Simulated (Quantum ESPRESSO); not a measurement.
# LaN: infrared lines

LaN (space group P4/nmm, No. 129); a = 4.359 Å and c = 3.550 Å. The modes were computed with LDA in Quantum ESPRESSO, at the computed lattice constants. Each line is drawn with a width of 8 cm⁻¹, chosen for the plot; the lines are those of transverse modes, and the longitudinal ones of polar modes lie higher.

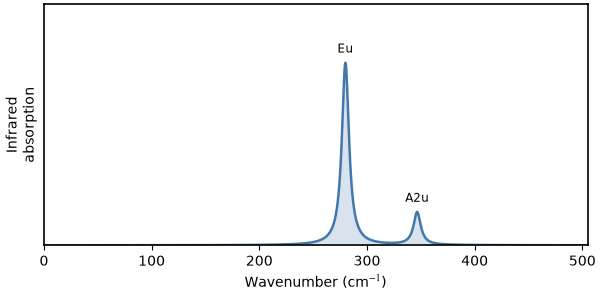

**At which wavenumber is the strongest infrared line?** 280.0 cm⁻¹.

**How many lines does the infrared spectrum show, counting those above 3 % of the strongest?** Two, although there are 9 optical modes at the zone centre.

| frequency (cm⁻¹) | modes | symmetry | infrared (strongest = 100) |
| --- | --- | --- | --- |
| 158.6 | 2 | Eg | 0 |
| 162.0 | 1 | A1g | 0 |
| 241.9 | 1 | B1g | 0 |
| 280.0 | 2 | Eu | 100 |
| 346.6 | 1 | A2u | 18 |
| 433.4 | 2 | Eg | 0 |

This is not the usual form of LaN, which has the space group Fm3̄m.

Measured cost of this study's runs, whether or not they are used above (LDA, LaN, 4 atoms, k-mesh 6×6×6, cutoff 45 Ry), on shared hosts:

| program | run | hardware | wall time |
| --- | --- | --- | --- |
| Quantum ESPRESSO's pw.x | SCF | 4 MPI ranks of Arm Neoverse V2 | 21 s |
| Quantum ESPRESSO's ph.x | phonons by linear response | 4 MPI ranks of Arm Neoverse V2 | 7.3 min |
| Quantum ESPRESSO's dynmat.x | zone-centre modes, IR and Raman | 1 thread of Arm Neoverse V2 | 0.48 s |

Each time is that of one step. Some steps read the files of earlier runs, which need not all be listed here.

[This study's Quantum ESPRESSO runs used version 7.5.]
